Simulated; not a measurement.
# Mode Grüneisen parameters of MgO

Periclase (MgO) in the cubic space group Fm3̄m, a = 4.214 Å. Phonons computed with PBEsol by density-functional perturbation theory on 4 × 4 × 4 wavevectors.

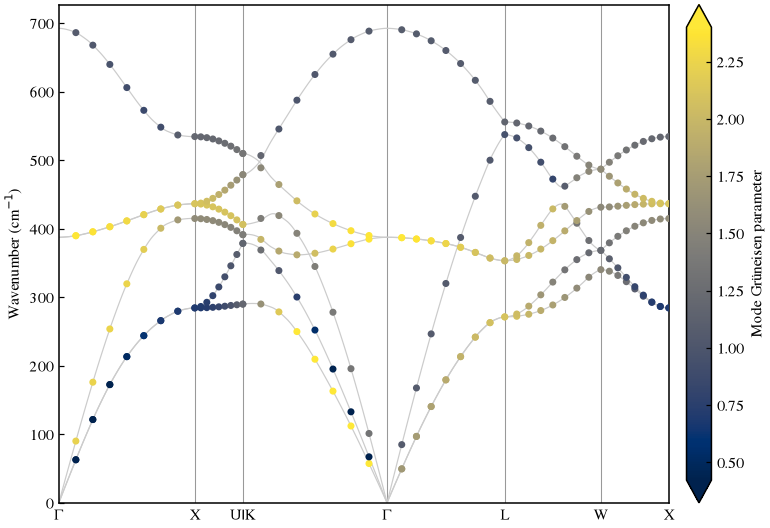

The Grüneisen parameter of a mode, −d ln ω / d ln V, tells how its frequency responds to a change of volume; here it comes from phonons at 98.5 and 101.5 % of the volume. Apart from Γ itself it runs on this path from 0.39 (between Γ and X, about 13 % of the way from Γ, 62.8 cm⁻¹) to 2.68 (between Γ and K, about 37 % of the way from Γ, 163 cm⁻¹). All the modes shown soften when the crystal expands.

Run time: 55 s on 4 threads of Arm Neoverse V2, shared host (DFPT phonons, PBEsol, MgO, 2 atoms, k-mesh 12×12×12, cutoff 420 eV, q-mesh 4×4×4).
